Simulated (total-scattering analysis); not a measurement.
# Pair distribution function of liquid MnO

Liquid MnO at 3190 K, in a periodic box of 512 atoms; classical molecular dynamics, Morse and Coulomb pair potential with partial charges (Pedone, Malavasi, Menziani, Cormack and Segre, J. Phys. Chem. B 110, 11780 (2006)). The density is 3.12 g/cm³. All curves are averages over 5.2 ps.

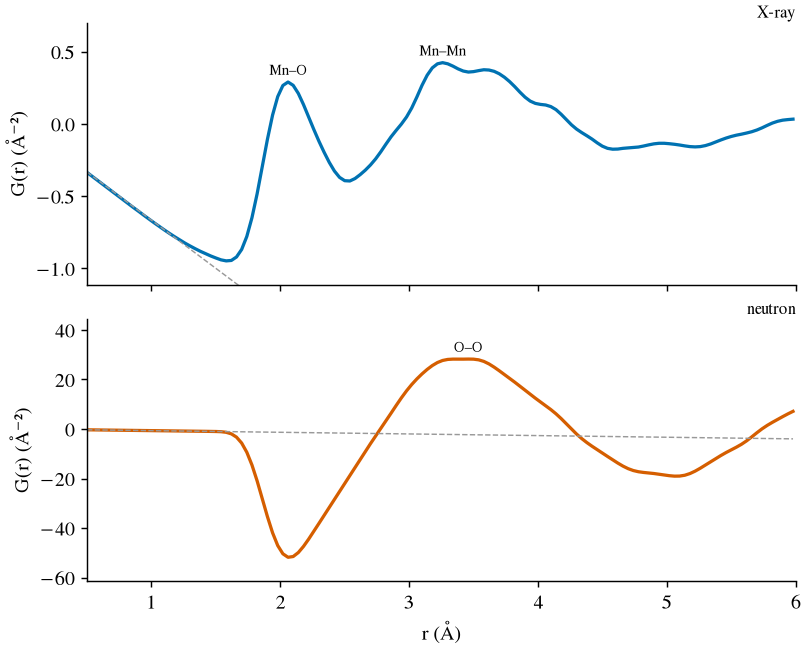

In the X-ray curve the peak at 2.06 Å comes mainly from Mn–O pairs and that at 3.26 Å from Mn–Mn pairs. In the neutron curve the peak at 3.46 Å comes mainly from O–O pairs. Mn–O has 37 % of the weight for X-rays at Q = 0 and −1032 % for neutrons. The Mn–O bonds show as a dip at 2.07 Å in the neutron curve, because Mn scatters neutrons with a negative length. The dashed line is −4πρ₀r, with 0.0530 atoms per Å³; G(r) runs along it at small r, where there are no pairs. The curves include the broadening of a measurement up to Q = 30 Å⁻¹ with a Lorch window.

Values given without a source come from calculations.

Measured cost: 86 s on 1 thread of AMD EPYC 9R45 (Zen 5), shared host (LAMMPS, dynamics of 58029 steps in all, MnO, 512 atoms).
